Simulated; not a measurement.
# CH5 (doublet): correlated methods under varied settings at distance C1–H5 along a hydrogen transfer = 1.311 Å

What do other methods and options give for CH5 (doublet) at this geometry, and how long do they take?

Program: an electronic-structure code, Gaussian basis. Level of theory: the settings change from run to run. These are calculated values, not measurements.

6 further runs of the same task are left out: 1 for a mislabelled method, 5 that didn't finish.

## Step 1: The geometry

The geometry derives from fragments relaxed apart (PBE0/def2-TZVP) and kept rigid, so it is no stationary point. A hydrogen atom is moved between rigid fragments.

6 atoms, charge 0, spin multiplicity 2.

Atoms are counted from 1 here; the program's logs count them from 0.

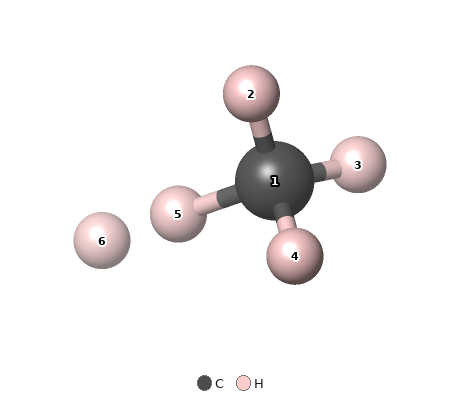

The geometry (carbon dark grey, hydrogen pink); atoms are numbered from 1 in the order of the file.

## Step 2: CCSDT(Q)/6-31G

in.yaml

```yaml
crystal:
  periodic: [false, false, false]
  atoms:
    - {symbol: C, position_ang: [-0.152126, 0.000000, 0.000000]}
    - {symbol: H, position_ang: [-0.515332, 1.027301, 0.000000]}
    - {symbol: H, position_ang: [-0.515332, -0.513650, 0.889668]}
    - {symbol: H, position_ang: [-0.515332, -0.513650, -0.889669]}
    - {symbol: H, position_ang: [1.158874, 0.000000, 0.000000]}
    - {symbol: H, position_ang: [2.199874, 0.000000, 0.000000]}
basis:
  gaussian: {orbitals: 6-31G}
magnetization: {spin_polarized: true, initial_magnetization: 1}
hamiltonian: {xc: {name: PBE0}}
correlation: {method: ccsdt_q, electrons: valence}
scf: {omitted_lower_state_checks: [cluster_reference]}
```

Run with:

```bash
$ dft run in.yaml --threads 1 --pin off --events-out ev --progress --plain --max-ram 2393MiB
```

The program printed:

```text
Functional definition: PBE0
  name "PBE0"
  cite "Adamo & Barone, J. Chem. Phys. 110, 6158 (1999) doi:10.1063/1.478522"
  cite "Perdew, Burke & Ernzerhof, Phys. Rev. Lett. 77, 3865 (1996) doi:10.1103/PhysRevLett.77.3865"
  parent pbe
  parameter a = 0.25
  parameter kappa = 0.804
  parameter beta = 0.06672455060314922
  exchange = (1 - a)*pbe_x(kappa = kappa, mu = beta*pi^2/3) + a*exact_x
  correlation = pbe_c(beta = beta)
these checks for a lower state are left out or cut short: cluster_reference
442 factors; integrals over basis functions are off by at most 1.5e-7 eV
mean field evaluation 1: about -1111.2259 eV, gradient 2.2e1 eV
mean field evaluation 2: about -1111.2150 eV, gradient 2.2e1 eV
mean field evaluation 4: about -1113.7052 eV, gradient 1.0e0 eV
mean field evaluation 8: about -1113.7169 eV, gradient 7.1e-3 eV
mean field evaluation 16: about -1113.7169 eV, gradient 2.4e-6 eV
mean field -1113.71693087 eV, -40.9283423051 hartree, gradient 2.4e-6 eV, S^2 0.759175; 0 other end points of the search recorded, 0 dependent functions left out
1 core orbitals not correlated: weight in the atoms' cores, before any rotation towards them, 1.000 or more for the frozen orbitals, at most 0.000 for the correlated occupied ones
reference -1105.75012686 eV, -40.6355676576 hartree; 5, 4 occupied and 13, 14 virtual orbitals, 442 factors
second order -2.87836240 eV of doubles, -0.08021398 eV of singles
cycle   1  -3.31423128 eV  change   -3.6e-1 eV  update   5.2e-2
cycle   2  -3.53841311 eV  change   -2.2e-1 eV  update   2.2e-2
cycle   3  -3.58884016 eV  change   -5.0e-2 eV  update   8.5e-3
cycle   4  -3.58844786 eV  change    3.9e-4 eV  update   3.4e-3
cycle   5  -3.58967311 eV  change   -1.2e-3 eV  update   9.1e-4
cycle   6  -3.58976447 eV  change   -9.1e-5 eV  update   3.4e-4
cycle   7  -3.58986411 eV  change   -1.0e-4 eV  update   1.6e-4
cycle   8  -3.58990071 eV  change   -3.7e-5 eV  update   5.8e-5
cycle   9  -3.58988935 eV  change    1.1e-5 eV  update   2.1e-5
cycle  10  -3.58989182 eV  change   -2.5e-6 eV  update   5.6e-6
cycle  11  -3.58989580 eV  change   -4.0e-6 eV  update   2.0e-6
cycle  12  -3.58989488 eV  change    9.2e-7 eV  update   6.2e-7
cycle  13  -3.58989457 eV  change    3.1e-7 eV  update   2.2e-7
perturbative correction -0.00309615 eV, -0.0001137813 hartree
Total energy: -1109.34311758 eV, -40.7676076311 hartree
Checks for a lower state left out: cluster_reference
```

Run time: 2.2 s. Hardware: 1 thread of Intel Xeon 6975P-C, shared host.

From the report: ⟨S²⟩ of the determinant 0.759 (pure doublet: 0.75); correlation -3.5930 eV; T1 0.009; largest double amplitude 0.08. The orbitals are Kohn-Sham ones, so correlation energy and T1 don't compare with those on Hartree-Fock orbitals.

## Step 3: BCCD on ROHF/6-31G

Changes to in.yaml since step 2:

```diff
@@ -10,6 +10,5 @@
 basis:
-  gaussian: {orbitals: 6-31G}
-magnetization: {spin_polarized: true, initial_magnetization: 1}
-hamiltonian: {xc: {name: PBE0}}
-correlation: {method: ccsdt_q, electrons: valence}
-scf: {omitted_lower_state_checks: [cluster_reference]}
+  gaussian: {orbitals: 6-31G, point_charges: [{charge: 0.50, position_ang: [6.837, 0.483, 0.552]}]}
+magnetization: {spin_polarized: false, initial_magnetization: 1}
+correlation: {method: bccd, electrons: outside_noble_gas}
+accuracy: high
```

Same command.

The program printed:

```text
Functional definition: HF
  name "HF"
  cite "Fock, Z. Phys. 61, 126 (1930) doi:10.1007/BF01340294"
  parent pbe
  exchange = exact_x
  correlation = 0
464 factors; integrals over basis functions are off by at most 2.8e-9 eV
mean field evaluation 1: about -1104.9716 eV, gradient 1.3e1 eV
mean field evaluation 2: about -1104.9674 eV, gradient 1.3e1 eV
mean field evaluation 4: about -1105.6061 eV, gradient 2.0e0 eV
mean field evaluation 8: about -1105.6596 eV, gradient 4.0e-2 eV
mean field evaluation 16: about -1105.6430 eV, gradient 6.5e-1 eV
mean field -1105.65956149 eV, -40.6322394419 hartree, gradient 3.3e-8 eV, S^2 0.750000; 1 other end points of the search recorded, 0 dependent functions left out
mean field evaluation 32: about -1104.9669 eV, gradient 1.1e1 eV
1 core orbitals not correlated: weight in the atoms' cores, before any rotation towards them, 1.000 or more for the frozen orbitals, at most 0.000 for the correlated occupied ones
reference -1105.65956149 eV, -40.6322394419 hartree; 5, 4 occupied and 13, 14 virtual orbitals, 464 factors
second order -2.92258289 eV of doubles, -0.10943869 eV of singles
cycle   1  -3.45347080 eV  change   -4.2e-1 eV  update   5.1e-2
cycle   2  -3.63672632 eV  change   -1.8e-1 eV  update   2.3e-2
cycle   3  -3.66257841 eV  change   -2.6e-2 eV  update   9.6e-3
cycle   4  -3.66298778 eV  change   -4.1e-4 eV  update   5.2e-3
cycle   5  -3.66224545 eV  change    7.4e-4 eV  update   1.9e-3
cycle   6  -3.66191748 eV  change    3.3e-4 eV  update   4.4e-4
cycle   7  -3.66186800 eV  change    4.9e-5 eV  update   1.2e-4
cycle   8  -3.66180769 eV  change    6.0e-5 eV  update   3.6e-5
cycle   9  -3.66178591 eV  change    2.2e-5 eV  update   1.0e-5
cycle  10  -3.66178363 eV  change    2.3e-6 eV  update   3.4e-6
cycle  11  -3.66178223 eV  change    1.4e-6 eV  update   1.2e-6
cycle  12  -3.66178226 eV  change   -3.3e-8 eV  update   3.6e-7
cycle  13  -3.66178213 eV  change    1.3e-7 eV  update   1.2e-7
cycle  14  -3.66178216 eV  change   -2.2e-8 eV  update   3.9e-8
cycle  15  -3.66178216 eV  change   -9.0e-9 eV  update   2.1e-8
cycle  16  -3.66178204 eV  change    1.2e-7 eV  update   7.6e-8
cycle  17  -3.66178201 eV  change    3.5e-8 eV  update   2.7e-8
cycle  18  -3.66178200 eV  change    1.8e-9 eV  update   7.3e-9
cycle  19  -3.66178201 eV  change   -2.4e-9 eV  update   2.6e-9
cycle  20  -3.66178201 eV  change   -2.1e-9 eV  update   1.0e-9
cycle  21  -3.66178201 eV  change  -7.0e-10 eV  update  3.4e-10
Total energy: -1109.32134350 eV, -40.7668074487 hartree
```

It took 0.3 s on 1 thread of Intel Xeon 6975P-C, shared host.

From the report: correlation -3.6618 eV; largest double amplitude 0.08.

## Step 4: CASSCF(5,6)/6-31G

Changes to in.yaml since step 3:

```diff
@@ -10,5 +10,5 @@
 basis:
-  gaussian: {orbitals: 6-31G, point_charges: [{charge: 0.50, position_ang: [6.837, 0.483, 0.552]}]}
+  gaussian: {orbitals: 6-31G}
 magnetization: {spin_polarized: false, initial_magnetization: 1}
-correlation: {method: bccd, electrons: outside_noble_gas}
+correlation: {active_space: {window: {electrons: 5, orbitals: 6}, states: [{multiplicity: 2, weights: [0.5, 1, 1]}, {multiplicity: 4, weights: [1]}], root: 0}}
 accuracy: high
```

The command is unchanged.

The program printed:

```text
Functional definition: HF
  name "HF"
  cite "Fock, Z. Phys. 61, 126 (1930) doi:10.1007/BF01340294"
  parent pbe
  exchange = exact_x
  correlation = 0
464 factors; integrals over basis functions are off by at most 4.0e-9 eV
mean field evaluation 1: about -1104.9072 eV, gradient 1.3e1 eV
mean field evaluation 2: about -1104.9031 eV, gradient 1.3e1 eV
mean field evaluation 4: about -1105.5692 eV, gradient 2.0e0 eV
mean field evaluation 8: about -1105.6255 eV, gradient 3.7e-2 eV
mean field -1105.62552076 eV, -40.6309884681 hartree, gradient 3.2e-8 eV, S^2 0.750000; 0 other end points of the search recorded, 0 dependent functions left out
reference -1105.62552076 eV, -40.6309884681 hartree; 6, 5 occupied and 13, 14 virtual orbitals, 464 factors
state -1106.68186764 eV, -40.6698084999 hartree
state -1099.75707661 eV, -40.4153271232 hartree
state -1098.23034892 eV, -40.3592209156 hartree
state -1094.75791110 eV, -40.2316111795 hartree
Total energy: -1106.68186764 eV, -40.6698084999 hartree
```

Run time: 1.4 s. Hardware: 1 thread of Intel Xeon 6975P-C, shared host.

From the report: 300 determinants; active occupations (of the averaged states) 1.73, 1.45, 1.42, 0.30, 0.09, 0.01.

## Step 5: All runs side by side

Where basis and cores are those of an earlier FCI/6-31G run (-1109.3544 eV), and the state is the same kind, the miss against it is given.

```csv
level,correlated,functions,energy (eV),from FCI (meV),time
CCSDT(Q)/6-31G (on PBE0 orbitals),valence,19,-1109.3431,11.3,2.2 s
BCCD on ROHF/6-31G (beside a point charge),outside noble gas,19,-1109.3213,,0.3 s
"CASSCF(5,6)/6-31G (lowest root of an average)",,19,-1106.6819,,1.4 s
```

## Step 6: Results

```
quantity                                              value
    runs                                                  3
quickest  BCCD on ROHF/6-31G (beside a point charge), 0.3 s
 slowest           CCSDT(Q)/6-31G (on PBE0 orbitals), 2.2 s
```

Total energies in different bases, with other cores or another treatment of relativity can't be set against each other. CCSDT(Q)/6-31G (on PBE0 orbitals) took 7 times as long as BCCD on ROHF/6-31G (beside a point charge); the jobs differ in more than the method. Cores frozen from Kohn-Sham orbitals shift the total energy.
